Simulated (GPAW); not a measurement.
# Paramagnetic NMR shifts of Sr₃Fe₂O₅ against temperature

Sr₃Fe₂O₅ (space group C2/m, No. 12). Its Fe ions each carry a spin of 2, and some of their spin density reaches the other nuclei. That density was computed in GPAW with revPBE (U = 4 eV on Fe), relaxed atoms and all moments parallel, and scaled down to the polarisation that a field gives above the ordering temperature, as S(S + 1)/(T − θ), with θ set to zero, which leaves the size of the shifts rough.

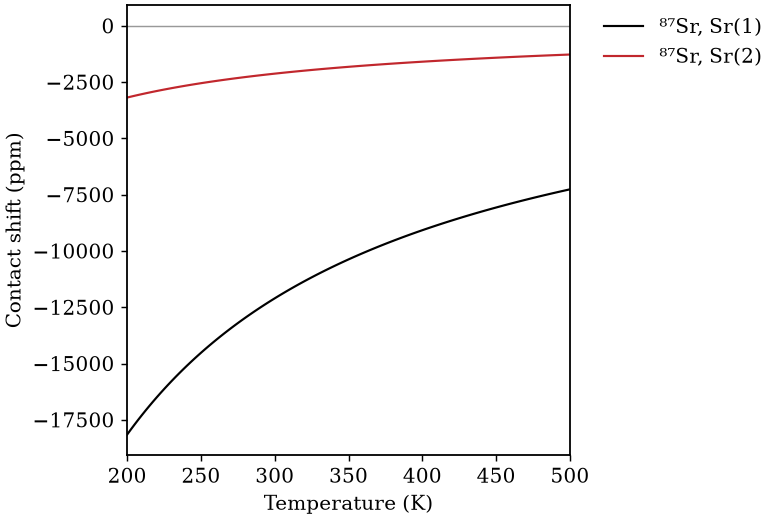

Of the nuclei drawn, Sr(1) shifts most, from −16500 ppm at 220 K to −7560 ppm at 480 K. Nearest Fe atoms: eight at 3.33 Å from Sr(1); four at 3.23 Å from Sr(2). With θ = 0 each shift is proportional to 1/T, which is Curie's law; couplings between the moments change that. O is not drawn. Where the shift is negative, as on Sr(1) and Sr(2), the spin density at the nucleus points against the moments. Ordinary chemical shifts hardly change with temperature, so such a plot tells the two apart. Orbital shifts and those from an anisotropic g aren't included. The moment is taken as spin alone, though Fe in this state can carry an orbital part. Whether Sr₃Fe₂O₅ takes this structure at room conditions isn't tested here.

Measured cost: 4.4 min on 4 MPI ranks of Arm Neoverse V2, shared host (GPAW, SCF, revPBE+U, spin-polarised, Sr3Fe2O5, 10 atoms, k-mesh 5×5×5, cutoff 500 eV).
